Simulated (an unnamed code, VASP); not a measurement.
## KF (Carobbiite) in two plane-wave programs

One calculation is typed for both programs; each brings its own data sets and cutoff. How far apart do they land?

Calculated with the unnamed code; plane waves, with VASP 6.6.1 beside it; relaxation of cell and atoms at HSE06.

## 1. Starting point

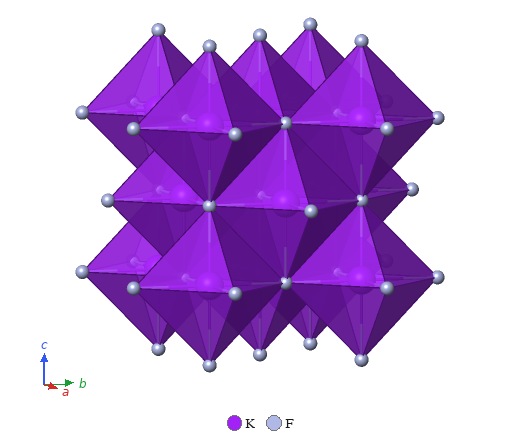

The cell as given, slightly off an axis (potassium purple, fluorine light blue). This picture shows the conventional cell, with its axes. Some periodic images of atoms are drawn too.

## 2. VASP: relaxation of cell and atoms, HSE06

The relaxed volume is the usual yardstick between codes: its relative difference is about their pressure difference at one cell divided by the bulk modulus.

Lines of VASP's logs that name or quote its potential files are left out.

INCAR

```
SYSTEM = KF
PREC = Accurate
ENCUT = 520
EDIFF = 1E-06
NELM = 100
ISMEAR = 0
SIGMA = 0.03
LREAL = .FALSE.
ALGO = Normal
LHFCALC = .TRUE.
AEXX = 0.25
GGA = PE
HFSCREEN = 0.2
LASPH = .TRUE.
NBANDS = 14
PRECFOCK = Fast
LORBIT = 11
LWAVE = .FALSE.
LCHARG = .FALSE.
KPAR = 4
IBRION = 2
NSW = 50
ISIF = 3
EDIFFG = -0.006
```

POSCAR

```
KF
1.0
    0.0000000000      2.6983056809      2.6983056809
    2.6983056809      0.0000000000      2.6983056809
    2.6983056809      2.6983056809      0.0000000000
K F
1 1
Direct
    0.0000000000      0.0000000000      0.0000000000
    0.5000000000      0.5000000000      0.5000000000
```

KPOINTS

```
Automatic mesh
0
Gamma
5 5 5
0 0 0
```

Potentials, in the order of the species: K_sv and F (PBE family, release 64).

On the command line:

```bash
$ mpirun -np 4 vasp_std
```

Numbers of over 12 decimals in the logs are rounded to 6 here.

What it wrote:

```text
[banner, memory and clock lines left out]
running    4 mpi-ranks, on    1 nodes
 distrk:  each k-point on    1 cores,    4 groups
 distr:  one band on    1 cores,    1 groups

 POSCAR found type information on POSCAR K F
 POSCAR found :  2 types and       2 ions
 LDA part: xc-table for (Slater+PW92), standard interpolation
 found WAVECAR, reading the header
 POSCAR, INCAR and KPOINTS ok, starting setup
 FFT: planning ... GRIDC
 FFT: planning ... GRID_SOFT
 FFT: planning ... GRID
 reading WAVECAR
 the WAVECAR file was read successfully
 initial charge from wavefunction
 entering main loop
       N       E                     dE             d eps       ncg     rms          rms(c)
DAV:   1    -0.100042337763E+02   -0.10004E+02   -0.20558E-01   318   0.581E+00    0.169E+00
DAV:   2    -0.998321796400E+01    0.21016E-01   -0.43159E-02   358   0.190E+00    0.776E-01
DAV:   3    -0.998343173101E+01   -0.21377E-03   -0.10725E-02   304   0.738E-01    0.452E-01
DAV:   4    -0.998327398187E+01    0.15775E-03   -0.33658E-04   344   0.178E-01    0.293E-01
DAV:   5    -0.998313663286E+01    0.13735E-03   -0.32442E-04   304   0.162E-01    0.181E-01
DAV:   6    -0.998311663900E+01    0.19994E-04   -0.22268E-05   304   0.507E-02    0.109E-01
DAV:   7    -0.998310728489E+01    0.93541E-05   -0.69288E-06   316   0.243E-02    0.645E-02
DAV:   8    -0.998310613528E+01    0.11496E-05   -0.24701E-06   304   0.150E-02    0.385E-02
DAV:   9    -0.998310621827E+01   -0.82995E-07   -0.89332E-07   218   0.107E-02
   1 F= -.99831062E+01 E0= -.99831062E+01  d E =-.998311E+01
 curvature:   0.00 expect dE= 0.000E+00 dE for cont linesearch  0.000E+00
 trial: gam= 0.00000 g(F)=  0.547E-47 g(S)=  0.664E-03 ort = 0.000E+00 (trialstep = 0.100E+01)
 search vector abs. value=  0.664E-03
 bond charge predicted
       N       E                     dE             d eps       ncg     rms          rms(c)
DAV:   1    -0.998909828023E+01   -0.59921E-02   -0.12642E-01   364   0.378E+00    0.571E-01
DAV:   2    -0.998429047862E+01    0.48078E-02   -0.78538E-03   352   0.860E-01    0.222E-01
DAV:   3    -0.998364116535E+01    0.64931E-03   -0.28782E-03   348   0.493E-01    0.846E-02
DAV:   4    -0.998353753120E+01    0.10363E-03   -0.55588E-04   538   0.182E-01    0.636E-02
DAV:   5    -0.998354926867E+01   -0.11737E-04   -0.11564E-04   508   0.858E-02    0.552E-02
DAV:   6    -0.998356322730E+01   -0.13959E-04   -0.13615E-05   490   0.206E-02    0.371E-02
DAV:   7    -0.998356939212E+01   -0.61648E-05   -0.31296E-06   432   0.958E-03    0.219E-02
DAV:   8    -0.998357248297E+01   -0.30908E-05   -0.40412E-07   272   0.479E-03    0.124E-02
DAV:   9    -0.998357396607E+01   -0.14831E-05   -0.34245E-07   200   0.408E-03    0.726E-03
DAV:  10    -0.998357474523E+01   -0.77916E-06   -0.22558E-07   200   0.293E-03
   2 F= -.99835747E+01 E0= -.99835747E+01  d E =-.468527E-03
 trial-energy change:   -0.000469  1 .order   -0.000472   -0.000664   -0.000280
 step:   1.7299(harm=  1.7299)  dis= 0.00000  next Energy=    -9.983681 (dE=-0.575E-03)
 bond charge predicted
       N       E                     dE             d eps       ncg     rms          rms(c)
DAV:   1    -0.998661548032E+01   -0.30415E-02   -0.67588E-02   364   0.277E+00    0.414E-01
DAV:   2    -0.998405574282E+01    0.25597E-02   -0.41609E-03   352   0.627E-01    0.160E-01
DAV:   3    -0.998370990756E+01    0.34584E-03   -0.15395E-03   348   0.360E-01    0.626E-02
DAV:   4    -0.998365728459E+01    0.52623E-04   -0.29684E-04   538   0.133E-01    0.489E-02
DAV:   5    -0.998366492061E+01   -0.76360E-05   -0.61724E-05   500   0.629E-02    0.420E-02
DAV:   6    -0.998367327197E+01   -0.83514E-05   -0.73767E-06   496   0.153E-02    0.281E-02
DAV:   7    -0.998367710943E+01   -0.38375E-05   -0.16373E-06   416   0.704E-03    0.166E-02
DAV:   8    -0.998367907845E+01   -0.19690E-05   -0.25481E-07   278   0.382E-03    0.938E-03
DAV:   9    -0.998368006639E+01   -0.98794E-06   -0.22338E-07   188   0.315E-03
   3 F= -.99836801E+01 E0= -.99836801E+01  d E =-.573848E-03
 curvature:  -0.86 expect dE=-0.532E-08 dE for cont linesearch -0.532E-08
 trial: gam=-0.00303 g(F)=  0.148E-49 g(S)=  0.615E-08 ort = 0.202E-05 (trialstep = 0.115E+01)
 search vector abs. value=  0.100E-09
 reached required accuracy - stopping structural energy minimisation
```

Parts of OUTCAR (step 2):

```text
ion  position               nearest neighbor table
   1  0.000  0.000  0.000-   2 2.70   2 2.70   2 2.70   2 2.70   2 2.70   2 2.70
   2  0.500  0.500  0.500-   1 2.70   1 2.70   1 2.70   1 2.70   1 2.70   1 2.70

  LATTYP: Found a face centered cubic cell.
 ALAT       =     5.3966113618

 Subroutine GETGRP returns: Found 48 space group operations
 (whereof 48 operations were pure point group operations)

The static configuration has the point symmetry O_h .

 Found     10 irreducible k-points:

   k-points           NKPTS =     10   k-points in BZ     NKDIM =    125   number of bands    NBANDS=     14

   dimension x,y,z NGX =    28 NGY =   28 NGZ =   28
   dimension x,y,z NGXF=    56 NGYF=   56 NGZF=   56

   ENCUT  =  520.0 eV  38.22 Ry    6.18 a.u.   7.10  7.10  7.10*2*pi/ulx,y,z

   NELECT =      16.0000    total number of electrons

 k-points in reciprocal lattice and weights: Automatic mesh
   0.00000000  0.00000000  0.00000000       0.008
   0.20000000  0.00000000  0.00000000       0.064
   0.40000000  0.00000000  0.00000000       0.064
   0.20000000  0.20000000  0.00000000       0.048
   0.40000000  0.20000000  0.00000000       0.192
  -0.40000000  0.20000000  0.00000000       0.192
  -0.20000000  0.20000000  0.00000000       0.096
   0.40000000  0.40000000  0.00000000       0.048
  -0.40000000  0.40000000  0.00000000       0.096
  -0.40000000  0.40000000  0.20000000       0.192

  exchange ACFDT corr.  =         0.00000000  see jH, gK, PRB 81, 115126

 average (electrostatic) potential at core
       1 -31.4619       2 -70.6583

 E-fermi :  -4.2253

 k-point     1 :       0.0000    0.0000    0.0000
  band No.  band energies     occupation
    ...
      4     -14.0471      2.00000
      5     -14.0471      2.00000
      6      -4.4471      2.00000
      7      -4.4471      2.00000
      8      -4.4470      2.00000
      9       3.6423      0.00000
     10       8.5341      0.00000
     11       8.5341      0.00000
     12       8.5341      0.00000
     13      10.3515      0.00000
    ...

 k-point     2 :       0.2000    0.0000    0.0000
  band No.  band energies     occupation
    ...
      4     -14.0579      2.00000
      5     -14.0579      2.00000
      6      -4.7416      2.00000
      7      -4.5655      2.00000
      8      -4.5654      2.00000
      9       4.6755      0.00000
     10       7.9600      0.00000
     11       9.0629      0.00000
     12       9.0629      0.00000
     13      10.7375      0.00000
    ...

 k-point     3 :       0.4000    0.0000    0.0000
  band No.  band energies     occupation
    ...
      4     -14.0751      2.00000
      5     -14.0751      2.00000
      6      -5.1481      2.00000
      7      -4.7511      2.00000
      8      -4.7510      2.00000
      9       6.4649      0.00000
     10       7.8726      0.00000
     11       9.9062      0.00000
     12       9.9062      0.00000
     13      11.9958      0.00000
    ...

  Total       -0.0002916     -0.0002916     -0.0002916      0.0000000      0.0000000     -0.0000000
  in kB       -0.0120332     -0.0120332     -0.0120332      0.0000000      0.0000000     -0.0000000
  external PRESSURE =      -0.0120332 kB  Pullay stress =       0.0000000 kB

  energy-cutoff  :      520.00
  volume of cell :       38.82
      direct lattice vectors                 reciprocal lattice vectors
     0.000000000  2.687517270  2.687517270    -0.186045316  0.186045316  0.186045316
     2.687517270 -0.000000000  2.687517270     0.186045316 -0.186045316  0.186045316
     2.687517270  2.687517270  0.000000000     0.186045316  0.186045316 -0.186045316

 POSITION                                       TOTAL-FORCE (eV/Angst)
 -----------------------------------------------------------------------------------
      0.00000      0.00000      0.00000         0.000000      0.000000      0.000000
      2.68752      2.68752      2.68752        -0.000000     -0.000000     -0.000000
 -----------------------------------------------------------------------------------
    total drift:                                0.000000      0.000000      0.000000

  FREE ENERGIE OF THE ION-ELECTRON SYSTEM (eV)
  ---------------------------------------------------
  free  energy   TOTEN  =        -9.9836800664 eV

  energy  without entropy=       -9.9836800664  energy(sigma->0) =       -9.98368007

 reached required accuracy - stopping structural energy minimisation

 total charge
# of ion       s       p       d       tot
------------------------------------------
    1        1.958   5.636   0.024   7.618
    2        1.738   4.388   0.000   6.125
--------------------------------------------------
tot          3.696  10.024   0.024  13.744

[... 3 further parts left out ...]
```

CONTCAR:

```
KF
   1.00000000000000
     0.0000000000000000    2.6875172697653924    2.6875172697653924
     2.6875172697653924   -0.0000000000000000    2.6875172697653924
     2.6875172697653924    2.6875172697653924    0.0000000000000000
  K               F
     1     1
Direct
     0.0000000000000000    0.0000000000000000    0.0000000000000000
     0.5000000000000000    0.5000000000000000    0.5000000000000000
```

(Continued in part 2 of 2.)

[Lines on the potential files, build, host, timing and source positions are cut from VASP's logs without a mark.]

[Logs are printed without paths, hosts, clocks, repeated set-up lines and the standing remarks that a program may print on its own settings, such as how far it seeks lower states.]

[Hosts, paths, dates, database ids (printed as entryN), source tags and the programs' standing remarks are cut or masked in the printed files.]
